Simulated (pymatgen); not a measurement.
# X-ray and neutron powder patterns of Li₃RhH₄

Li₃RhH₄ (space group Cmcm, No. 63), a = 3.734 Å, b = 8.872 Å and c = 8.767 Å (computed by DFT). The two patterns below are simulations from the same structure, for Cu Kα₁ radiation (1.5406 Å) and neutrons of 2.0775 Å (without magnetic scattering). The axis d doesn’t depend on the wavelength, so lines of the same planes stand at the same place.

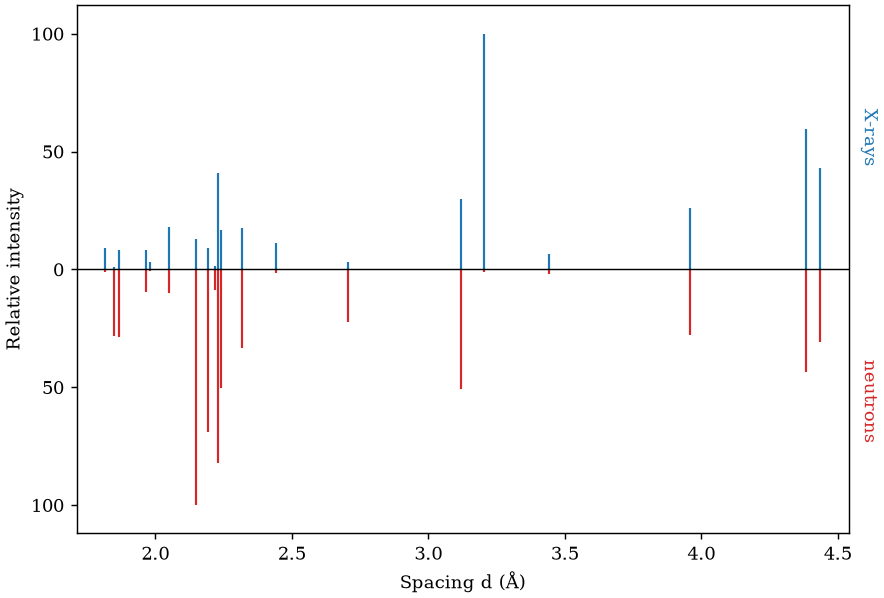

In the range that both cover, (111) (d = 3.204 Å) is the strongest line with X-rays and (041) (d = 2.150 Å) with neutrons. (041) goes from 13 % with X-rays to 100 % with neutrons. (111) goes from 100 % with X-rays to 1 % with neutrons. X-rays scatter from electrons, so Rh with 45 of them outweighs H with 1, and the atoms' scattering falls off towards small d. Neutrons scatter from nuclei, without such a fall-off, and with scattering lengths that have nothing to do with the number of electrons: 5.9 fm for Rh, −1.9 fm for Li and −3.7 fm for H. The negative sign of Li and H means a phase opposite to that of the other nuclei. The X-ray pattern was computed with the atoms at rest, the neutron pattern with B factors of 0.8 to 1.2 Å². Both patterns are scaled to their strongest line in the range shown; lines under about 0.5 % are missing. The structure is taken as given: this run doesn't tell whether it is the form that the compound takes at room conditions.

Run times and hardware (pymatgen, Li3H4Rh), all on 1 thread of Arm Neoverse V2, shared host:

| run | wall time |
| --- | --- |
| X-ray powder pattern | 1.2 s |
| neutron powder pattern | 1.4 s |
